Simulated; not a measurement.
# Direct or indirect: InSbSe3 sheet (P3m1)

```
Sb In Se
1.0
     4.05502    0.00000    0.00000
     2.02751    3.51175    0.00000
     0.00000    0.00000   37.04531
Sb In Se
1 1 3
Direct
  0.33333 0.33333 0.25989
  0.66667 0.66667 0.36061
  0.00000 0.00000 0.31098
  0.66667 0.66667 0.21828
  0.33333 0.33333 0.39638
```

Method: PBE, independent particles, without spin-orbit coupling, line width 0.05 eV (Gaussian). The band structure gives a fundamental gap of 0.71 eV. The spectrum of vertical transitions near the edge:

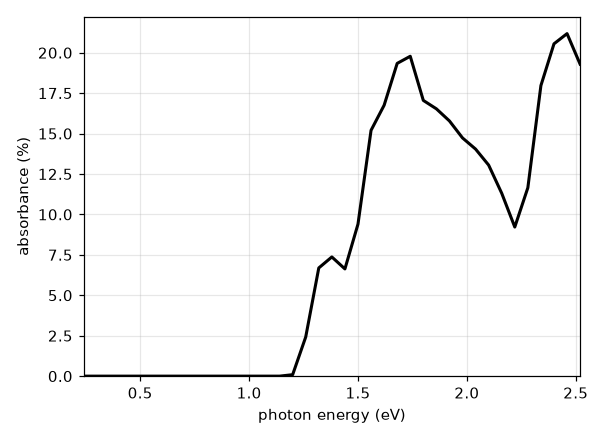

Task: Is the gap direct or indirect, and about where do vertical transitions set in?

Result: Indirect, by the band path, whose least direct gap is 1.23 eV. The curves fit this: they stay near zero above 0.71 eV and rise only from about 1.2 eV, though a forbidden direct transition would look alike. Lines are broadened by 0.05 eV, which spreads the edge, and phonons, which would give weak absorption from the fundamental gap up, are left out.

Cells made by substitution are models, which may or may not match a known phase.

Run times and hardware (PBE, InSbSe3, 5 atoms, k-mesh 8×8×1, cutoff 420 eV), all on 4 threads of Intel Xeon Platinum 8175M at 2.50GHz (Skylake/Cascade Lake), shared host:

| run | dense mesh | wall time |
| --- | --- | --- |
| cell relaxation | – | 28 s |
| SCF and bands | – | 20 s |
| SCF and optical response | 12×12×1 | 2 min |

[Logs are printed without paths, hosts, clocks, repeated set-up lines and the standing remarks that a program may print on its own settings, such as how far it seeks lower states.]
